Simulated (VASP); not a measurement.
# P2W: vacancies and antisites compared, part 6 of 7

Wanted: a map of the native defects of P2W, all in one supercell and at one level. The start is a cell from a database of measured crystal structures.

VASP 6.6.1, plane waves and PAW; the level of theory is named at each step.

So far, formation energy of the neutral defect (eV): step 7 (this defect's formation energies, 35 atoms, defect vacancy …) 3.12; step 9 (P23W12, element P, defect P vacancy) 3.49.

## Step 10: Relaxing the defect, 36 atoms, defect W on the P site

This step: PBEsol; plane waves and PAW (W, P) (VASP 6.6.1).

System of this step: P23W13. The cell holds 36 atoms: 13 W and 23 P. Cell: a = 7.607 Å, b = 7.607 Å, c = 9.459 Å, α = 78.0°, β = 78.0°, γ = 94.0°. It derives from P2W. Nearest the centre at fractional (0.353, 0.946, 0.117): W13 at 0.00 Å, P25 at 2.16 Å, W1 at 2.48 Å, W9 at 2.49 Å, W12 at 2.49 Å, P33 at 3.10 Å, P36 at 3.10 Å, P24 at 3.11 Å.

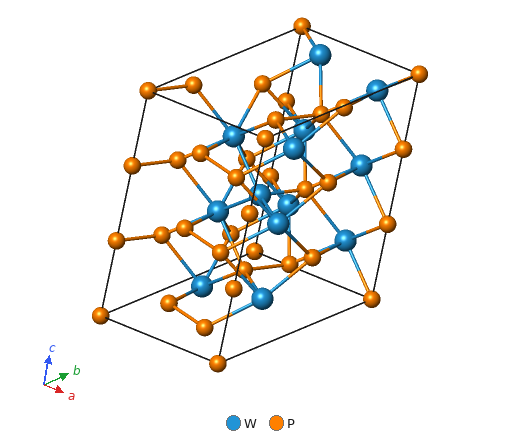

The cell of this step (tungsten blue, phosphorus orange). Bonds to atoms that aren't drawn are left out. Some periodic images of atoms are drawn too.

INCAR

```
SYSTEM = P23W13
PREC = Normal
ENCUT = 300
EDIFF = 1E-05
NELM = 120
ISMEAR = 1
SIGMA = 0.2
LREAL = Auto
ALGO = Fast
GGA = PS
LORBIT = 11
LWAVE = .FALSE.
LCHARG = .TRUE.
KPAR = 4
NCORE = 2
IBRION = 2
NSW = 50
ISIF = 2
EDIFFG = -0.03
POTIM = 0.4
MAXMIX = 40
ISYM = 2
```

POSCAR

```
P23W13
1.0
    1.5765670832      5.5614396217      4.9446557698
    1.5765670832     -5.5614396217      4.9446557698
    9.4594024992      0.0000000000      0.0000000000
W P
13 23
Direct
    0.6574061900      0.8430688400      0.0832541600
    0.6574061900      0.8430688400      0.4165874900
    0.1574061900      0.3430688400      0.2499208300
    0.6574061900      0.8430688400      0.7499208300
    0.1574061900      0.3430688400      0.5832541600
    0.1574061900      0.3430688400      0.9165874900
    0.5930688400      0.4074061900      0.1665874900
    0.5930688400      0.4074061900      0.4999208300
    0.0930688400      0.9074061900      0.3332541600
    0.5930688400      0.4074061900      0.8332541600
    0.0930688400      0.9074061900      0.6665874900
    0.0930688400      0.9074061900      0.9999208300
    0.3529419200      0.9464204000      0.1167729500
    0.3529419200      0.9464204000      0.4501062800
    0.8529419200      0.4464204000      0.2834396100
    0.3529419200      0.9464204000      0.7834396100
    0.8529419200      0.4464204000      0.6167729500
    0.8529419200      0.4464204000      0.9501062800
    0.1964204000      0.6029419200      0.0334396100
    0.1964204000      0.6029419200      0.3667729500
    0.6964204000      0.1029419200      0.2001062800
    0.1964204000      0.6029419200      0.7001062800
    0.6964204000      0.1029419200      0.5334396100
    0.6964204000      0.1029419200      0.8667729500
    0.3789243200      0.2382383200      0.0638062300
    0.3789243200      0.2382383200      0.3971395600
    0.8789243200      0.7382383200      0.2304728900
    0.3789243200      0.2382383200      0.7304728900
    0.8789243200      0.7382383200      0.5638062300
    0.8789243200      0.7382383200      0.8971395600
    0.9882383200      0.1289243200      0.1471395600
    0.9882383200      0.1289243200      0.4804728900
    0.4882383200      0.6289243200      0.3138062300
    0.9882383200      0.1289243200      0.8138062300
    0.4882383200      0.6289243200      0.6471395600
    0.4882383200      0.6289243200      0.9804728900
```

KPOINTS

```
Automatic mesh
0
Gamma
3 3 3
0 0 0
```

Potentials, in the order of the species: W and P (PBE family, release 64).

Command:

```sh
> mpirun -np 8 vasp_std
```

Log:

```text
[... set-up lines as in an earlier step ...]
 entering main loop
       N       E                     dE             d eps       ncg     rms          rms(c)
DAV:   1     0.498962458577E+03    0.49896E+03   -0.60638E+04  3220   0.957E+02
DAV:   2    -0.273348882927E+03   -0.77231E+03   -0.74140E+03  4092   0.231E+02
DAV:   3    -0.334102074036E+03   -0.60753E+02   -0.58750E+02  4168   0.630E+01
DAV:   4    -0.336340092520E+03   -0.22380E+01   -0.21944E+01  4016   0.123E+01
[...]
RMM:  14    -0.324883944702E+03    0.30616E-04   -0.13400E-03  3703   0.703E-02    0.735E-02
RMM:  15    -0.324883963151E+03   -0.18449E-04   -0.35452E-04  3954   0.337E-02    0.212E-02
RMM:  16    -0.324883967232E+03   -0.40810E-05   -0.72112E-05  2875   0.161E-02
   1 F= -.32488397E+03 E0= -.32488688E+03  d E =-.324884E+03
[... from here on, the cycles between the ionic steps are left out ...]
   2 F= -.32523237E+03 E0= -.32523854E+03  d E =-.348403E+00
   5 F= -.32539323E+03 E0= -.32540069E+03  d E =-.111303E+00
   9 F= -.32545004E+03 E0= -.32545900E+03  d E =-.129632E-01
  13 F= -.32546240E+03 E0= -.32547128E+03  d E =-.471270E-02
  17 F= -.32546860E+03 E0= -.32547681E+03  d E =-.296438E-02
  21 F= -.32547497E+03 E0= -.32548124E+03  d E =-.636662E-02
  25 F= -.32549550E+03 E0= -.32550063E+03  d E =-.205323E-01
  29 F= -.32551083E+03 E0= -.32551725E+03  d E =-.151320E-02
  33 F= -.32551802E+03 E0= -.32552503E+03  d E =-.353209E-02
  37 F= -.32556787E+03 E0= -.32557345E+03  d E =-.533842E-01
  41 F= -.32562754E+03 E0= -.32563327E+03  d E =-.460596E-01
  45 F= -.32567214E+03 E0= -.32567793E+03  d E =-.108334E-01
  49 F= -.32568445E+03 E0= -.32569064E+03  d E =-.654721E-02
  50 F= -.32568615E+03 E0= -.32569247E+03  d E =-.170836E-02
 trial-energy change:   -0.001708  1 .order   -0.001675   -0.002625   -0.000725
 step:   1.6932(harm=  1.6932)  dis= 0.00500  next Energy=  -325.686259 (dE=-0.181E-02)
```

The job ended after 9.6 min (8 MPI ranks of Intel Xeon Platinum 8488C (Sapphire Rapids), shared host; peak memory 2.4 GiB).

From OUTCAR (step 10):

```text
 k-point     1 :       0.0000    0.0000    0.0000
  band No.  band energies     occupation
    ...
     93       8.4230      2.00000
     94       8.8548      2.00551
     95       8.9929      2.04572
     96       9.1398      2.01179
     97       9.2816      1.26888
     98       9.6316     -0.04715
     99       9.9061     -0.00023
    100      10.1534     -0.00000
    101      10.3370     -0.00000
    102      10.3427     -0.00000
    ...

  Total       -2.7650128      9.5487060      4.4580015     -7.2904584      4.7909366     -1.2492281
  in kB       -8.5151194     29.4061463     13.7288387    -22.4516586     14.7541441     -3.8471164
  external PRESSURE =      11.5399552 kB  Pullay stress =       0.0000000 kB

 POSITION                                       TOTAL-FORCE (eV/Angst)
 -----------------------------------------------------------------------------------
      3.10020     -0.85792      7.48359         0.016902      0.000777     -0.004029
      6.26390     -1.06042      7.39823         0.005997      0.001864      0.011168
      3.12387     -1.02967      2.45117         0.004398     -0.001085     -0.000512
      9.46108     -1.02853      7.44325        -0.007244     -0.005495     -0.002807
      6.28617     -1.06755      2.51261         0.012792      0.004593      0.004824
      9.45096     -1.03557      2.47958        -0.007532     -0.014037     -0.014184
      3.12274      0.99960      4.96442         0.008472      0.000324     -0.005232
      6.29629      1.01418      4.95994        -0.018035     -0.002156     -0.007327
      4.76955     -4.68779      4.82336         0.007110      0.010124      0.014118
      9.45951      1.03487      4.93735        -0.011764      0.006068     -0.003532
      7.84613     -4.53408      4.97838        -0.002635     -0.002415     -0.002021
      1.60217     -4.50723      4.98737        -0.006703     -0.004592     -0.003930
      3.72749     -3.02541      6.32884         0.003049     -0.008535      0.005236
      6.22047     -3.35551      6.48511        -0.010656      0.028896      0.002189
[...]
-----------------------------------------------------------------------------------
    total drift:                               -0.023787      0.019884     -0.021778

  FREE ENERGIE OF THE ION-ELECTRON SYSTEM (eV)
  ---------------------------------------------------
  free  energy   TOTEN  =      -325.6861539077 eV

  energy  without entropy=     -325.7050976049  energy(sigma->0) =     -325.69246847

[... 6 parts as in an earlier step ...]

[... 13 further parts left out ...]
[key lines of the parts left out:]
E-fermi :   9.3138
```

Relaxation path (22 of 50):

```csv
step,energy less that of the first step (eV),largest force (eV/Å)
1,0.0000,3.7168
3,-0.3980,0.9888
6,-0.5475,0.2130
8,-0.5656,0.1523
10,-0.5721,0.1326
13,-0.5784,0.0884
15,-0.5817,0.0926
17,-0.5846,0.1022
20,-0.5892,0.2872
22,-0.5917,0.2022
24,-0.5991,0.2962
27,-0.6240,0.6580
29,-0.6269,0.7163
31,-0.6262,0.7892
34,-0.6442,0.7315
36,-0.6888,0.5510
38,-0.6975,0.4311
41,-0.7436,0.4273
43,-0.7680,0.1872
45,-0.7882,0.1422
48,-0.7996,0.0703
50,-0.8022,0.0437
```

The atoms that moved most (Å):

```csv
atom,dx,dy,dz,length
W13,0.574,0.275,-0.096,0.644
W9,0.040,-0.159,-0.124,0.205
W1,-0.053,0.175,0.064,0.193
P30,-0.063,0.091,0.080,0.137
P20,-0.102,-0.068,-0.035,0.128
P21,-0.074,-0.054,-0.075,0.119
P14,-0.086,-0.055,0.060,0.118
P25,-0.037,0.071,-0.083,0.115
```

The relaxed structure:

```
W P
1.0
     1.57657    5.56144    4.94466
     1.57657   -5.56144    4.94466
     9.45940    0.00000    0.00000
W P
13 23
Direct
  0.67960 0.83387 0.07549
  0.65277 0.84344 0.41282
  0.15529 0.34043 0.24762
  0.66019 0.84513 0.74929
  0.15810 0.35005 0.57985
  0.15763 0.34384 0.91553
  0.59187 0.41213 0.16279
  0.59273 0.41037 0.49843
  0.06628 0.90919 0.34163
  0.59230 0.40622 0.83359
  0.09577 0.91105 0.66165
  0.09910 0.90954 0.00127
  0.36797 0.91197 0.18073
  0.35409 0.95745 0.43901
  0.84956 0.44256 0.28270
  0.35562 0.94875 0.78475
  0.85065 0.44663 0.61727
  0.85344 0.44707 0.94772
  0.20156 0.60515 0.03502
  0.18675 0.60557 0.35715
  0.68391 0.10019 0.19488
  0.19798 0.60589 0.69927
  0.69152 0.10375 0.53220
  0.69686 0.10167 0.86897
  0.37685 0.22347 0.06265
  0.37811 0.24814 0.39437
  0.88315 0.73442 0.23031
  0.37911 0.24042 0.72950
  0.87312 0.73715 0.56807
  0.89526 0.73816 0.88777
  0.98124 0.12676 0.14215
  0.98349 0.13722 0.48496
  0.48889 0.62884 0.30758
  0.99060 0.13032 0.81267
  0.48922 0.63153 0.64655
  0.49144 0.63370 0.97979
```

The run used up its steps with a largest force of 0.04 eV/Å at its last finished step, so it is continued.

## Step 11: Going on with the relaxation

The relaxation goes on from its last finished geometry.

Changes to INCAR since step 10:

```diff
@@ -15,3 +15,3 @@
 NCORE = 2
-IBRION = 2
+IBRION = 1
 NSW = 50
@@ -19,3 +19,3 @@
 EDIFFG = -0.03
-POTIM = 0.4
+POTIM = 0.3
 MAXMIX = 40
```

POSCAR

```
P23W13
1.0
    1.5765670832      5.5614396217      4.9446557698
    1.5765670832     -5.5614396217      4.9446557698
    9.4594024992      0.0000000000      0.0000000000
W P
13 23
Direct
    0.6796041972      0.8338665092      0.0754920969
    0.6527669309      0.8434407026      0.4128194563
    0.1552879656      0.3404333659      0.2476195590
    0.6601865573      0.8451263047      0.7492917245
    0.1580950393      0.3500515315      0.5798507449
    0.1576304936      0.3438355368      0.9155293175
    0.5918677498      0.4121301398      0.1627869605
    0.5927251037      0.4103650737      0.4984305236
    0.0662791900      0.9091893705      0.3416348290
    0.5923004465      0.4062211246      0.8335909353
    0.0957742355      0.9110458159      0.6616493103
    0.0990975245      0.9095412944      0.0012665038
    0.3679689290      0.9119660100      0.1807293462
    0.3540926570      0.9574457447      0.4390072536
    0.8495561374      0.4425641566      0.2827038066
    0.3556168452      0.9487480750      0.7847512456
    0.8506506833      0.4466321716      0.6172679413
    0.8534448481      0.4470664508      0.9477175924
    0.2015597552      0.6051500202      0.0350248969
    0.1867526804      0.6055691477      0.3571537714
    0.6839060457      0.1001908095      0.1948795730
    0.1979783557      0.6058858092      0.6992675189
    0.6915218907      0.1037497827      0.5321971719
    0.6968564605      0.1016680475      0.8689713413
    0.3768511714      0.2234726216      0.0626514132
    0.3781092248      0.2481351838      0.3943712750
    0.8831491514      0.7344153184      0.2303109330
    0.3791126299      0.2404209701      0.7294977457
    0.8731184641      0.7371453698      0.5680651266
    0.8952573362      0.7381646033      0.8877656000
    0.9812359592      0.1267605767      0.1421498279
    0.9834915950      0.1372164727      0.4849613719
    0.4888929827      0.6288406322      0.3075779980
    0.9906023388      0.1303192807      0.8126741307
    0.4892164898      0.6315309187      0.6465535730
    0.4914418749      0.6336949969      0.9797875842
```

KPOINTS is that of step 10.

Command:

```sh
> mpirun -np 8 vasp_std
```

Log:

```text
[... set-up lines as in an earlier step ...]
 entering main loop
       N       E                     dE             d eps       ncg     rms          rms(c)
DAV:   1     0.498058197508E+03    0.49806E+03   -0.60641E+04  3220   0.957E+02
DAV:   2    -0.274700347628E+03   -0.77276E+03   -0.74160E+03  4101   0.231E+02
DAV:   3    -0.335365208286E+03   -0.60665E+02   -0.58780E+02  4208   0.630E+01
DAV:   4    -0.337476325886E+03   -0.21111E+01   -0.20717E+01  4024   0.121E+01
DAV:   5    -0.337568996471E+03   -0.92671E-01   -0.91788E-01  4312   0.226E+00    0.101E+02
RMM:   6    -0.326654159412E+03    0.10915E+02   -0.43179E+01  3586   0.128E+01    0.421E+01
RMM:   7    -0.326014308621E+03    0.63985E+00   -0.14126E+01  3613   0.800E+00    0.172E+01
RMM:   8    -0.325748969158E+03    0.26534E+00   -0.22699E+00  3355   0.368E+00    0.571E+00
RMM:   9    -0.325708783177E+03    0.40186E-01   -0.71243E-01  3283   0.220E+00    0.246E+00
RMM:  10    -0.325685871240E+03    0.22912E-01   -0.19712E-01  3518   0.116E+00    0.152E+00
RMM:  11    -0.325685984215E+03   -0.11297E-03   -0.72557E-02  3651   0.522E-01    0.108E+00
RMM:  12    -0.325686028710E+03   -0.44496E-04   -0.19707E-02  3647   0.290E-01    0.164E-01
RMM:  13    -0.325686074577E+03   -0.45867E-04   -0.44628E-03  3676   0.138E-01    0.109E-01
RMM:  14    -0.325686158296E+03   -0.83719E-04   -0.11534E-03  4131   0.616E-02    0.576E-02
RMM:  15    -0.325686155408E+03    0.28888E-05   -0.15835E-04  3520   0.244E-02    0.257E-02
RMM:  16    -0.325686154792E+03    0.61552E-06   -0.58956E-05  2756   0.165E-02
   1 F= -.32568615E+03 E0= -.32569247E+03  d E =-.325686E+03
 BRION: g(F)=  0.364E-03 g(S)=  0.000E+00
 bond charge predicted
       N       E                     dE             d eps       ncg     rms          rms(c)
DAV:   1    -0.325686419080E+03   -0.26367E-03   -0.10053E-02  3489   0.241E-01    0.454E-02
RMM:   2    -0.325686443759E+03   -0.24679E-04   -0.32315E-04  3225   0.535E-02    0.241E-02
RMM:   3    -0.325686450636E+03   -0.68773E-05   -0.82856E-05  3034   0.216E-02
   2 F= -.32568645E+03 E0= -.32569278E+03  d E =-.295844E-03
 BRION: g(F)=  0.152E-03 g(S)=  0.000E+00 retain N=  1 mean eig= 1.42
 eig:   1.420
 bond charge predicted
       N       E                     dE             d eps       ncg     rms          rms(c)
DAV:   1    -0.325686641853E+03   -0.19809E-03   -0.90851E-03  3671   0.228E-01    0.365E-02
RMM:   2    -0.325686660346E+03   -0.18493E-04   -0.25764E-04  3221   0.493E-02    0.166E-02
RMM:   3    -0.325686666416E+03   -0.60702E-05   -0.67097E-05  2606   0.194E-02
   3 F= -.32568667E+03 E0= -.32569303E+03  d E =-.215780E-03
 BRION: g(F)=  0.762E-04 g(S)=  0.000E+00 retain N=  2 mean eig= 2.26
 eig:   2.260  2.260
 reached required accuracy - stopping structural energy minimisation
```

The job ended after 47 s (8 MPI ranks; peak memory 2.2 GiB; 5.8 min of CPU time).

From OUTCAR (step 11):

```text
   NELECT =     193.0000    total number of electrons

 E-fermi :   9.3139

 k-point     1 :       0.0000    0.0000    0.0000
  band No.  band energies     occupation
    ...
     93       8.4230      2.00000
     94       8.8554      2.00557
     95       8.9915      2.04503
     96       9.1392      2.01304
     97       9.2819      1.26742
     98       9.6311     -0.04744
     99       9.9058     -0.00023
    100      10.1542     -0.00000
    101      10.3365     -0.00000
    102      10.3429     -0.00000
    ...

  Total       -2.7656286      9.5717832      4.4708293     -7.2619442      4.8229094     -1.2415431
  in kB       -8.5170157     29.4772148     13.7683430    -22.3638463     14.8526073     -3.8234497
  external PRESSURE =      11.5761807 kB  Pullay stress =       0.0000000 kB

 POSITION                                       TOTAL-FORCE (eV/Angst)
 -----------------------------------------------------------------------------------
      3.10093     -0.85777      7.48332         0.004426      0.001765     -0.001216
      6.26422     -1.06008      7.39888         0.002124      0.005609      0.003638
      3.12423     -1.02974      2.45129         0.003058      0.000031      0.003323
      9.46095     -1.02889      7.44282        -0.002356     -0.001365     -0.003652
      6.28682     -1.06744      2.51288         0.002458      0.000904      0.001883
      9.45051     -1.03620      2.47877        -0.004446     -0.000565     -0.004865
      3.12294      0.99957      4.96419         0.001535      0.001092     -0.003505
      6.29559      1.01397      4.95980        -0.003087     -0.000702      0.000051
      4.77030     -4.68735      4.82386         0.006944      0.002248      0.003554
      9.45895      1.03513      4.93714        -0.003663      0.000889     -0.003250
      7.84596     -4.53428      4.97819        -0.000087     -0.001236     -0.002334
      1.60166     -4.50730      4.98713        -0.003072      0.001090      0.001121
      3.72753     -3.02615      6.32956        -0.001098     -0.008605      0.007545
      6.22009     -3.35417      6.48538        -0.000527      0.011117     -0.000688
      4.71146      2.26310      6.38955         0.001177     -0.003467      0.004059
      9.47724     -3.29897      6.44864        -0.019983     -0.000959     -0.006939
      7.88407      2.24682      6.41440         0.000016     -0.000775      0.000946
     11.01575      2.26006      6.43074         0.003129     -0.002355     -0.003121
      1.60165     -2.24415      3.98839        -0.013904      0.001536     -0.004600
      4.62768     -2.32906      3.91849         0.001792      0.001218      0.005471
      3.08052      3.24634      3.87771         0.008403      0.001530      0.005359
      7.88220     -2.26869      3.97487         0.000972     -0.002153     -0.001116
      6.28902      3.26926      3.93318         0.008707      0.004510      0.007563
      9.47954      3.31026      3.94779         0.004744     -0.002720     -0.009354
[...]
-----------------------------------------------------------------------------------
    total drift:                               -0.022725      0.015793     -0.014477

  FREE ENERGIE OF THE ION-ELECTRON SYSTEM (eV)
  ---------------------------------------------------
  free  energy   TOTEN  =      -325.6866664161 eV

  energy  without entropy=     -325.7057494095  energy(sigma->0) =     -325.69302741

[... 8 parts as in an earlier step ...]

[... 10 further parts left out ...]
```

Hardly anything moved in the relaxation; the energy changed by under 0.2 meV an atom.

This step gave:

- electronic cycles: 22
- electrons: 193
- free energy (TOTEN): -325.6867 eV
- energy at zero smearing: -325.6930 eV
- Fermi energy: 9.314 eV

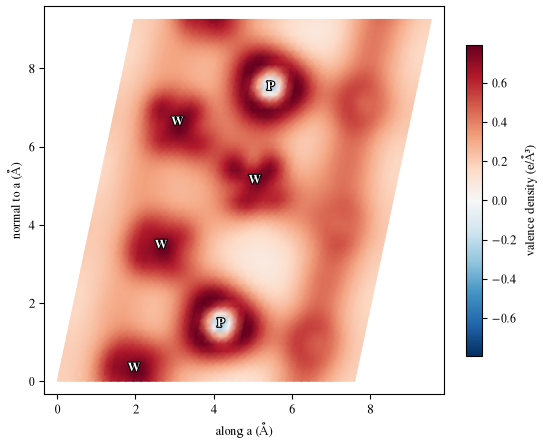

Valence density in the ac plane at fractional y = 0.946, through the centre, with atoms of W and P within 0.45 Å of it. It is the smooth field of the valence electrons, not physical close to the nuclei.

The run ended after 3 ionic steps, 0.001 eV below its first step, once the forces on the free atoms met EDIFFG = -0.03.

W left its start by 0.64 Å, and its nearest neighbours now lie at 2.39, 2.47 and 2.52 Å.

## Step 12: This defect's formation energies, 36 atoms, defect substitution, element P

This step: point defect, PBEsol; plane waves and PAW (VASP 6.6.1).

Derived from the runs above.

Formation energy:

```csv
formation energy (eV),largest move (Å)
4.302,0.6437
```

The formation energy is the energy of the relaxed defect cell less that of the perfect cell, with each removed atom booked to its reference and each added atom taken from it.

References, in eV an atom: P -5.758 (crystal Cmce) and W -13.879 (crystal Im-3m). They were run at the supercell's cutoff and functional, without U, and count each element from its own phase.

[end of part 6 of 7]

[Lines on the potential files, build, host, timing and source positions are cut from VASP's logs without a mark.]

[Logs are printed without paths, hosts, clocks, repeated set-up lines and the standing remarks that a program may print on its own settings, such as how far it seeks lower states.]

[Hosts, paths, dates, database ids (printed as entryN), source tags and the programs' standing remarks are cut or masked in the printed files.]

[Runs that stopped without an error message from VASP are left out.]

[In band tables of VASP the shares of atoms and orbitals are scaled to a sum of 1 inside the atoms' spheres.]
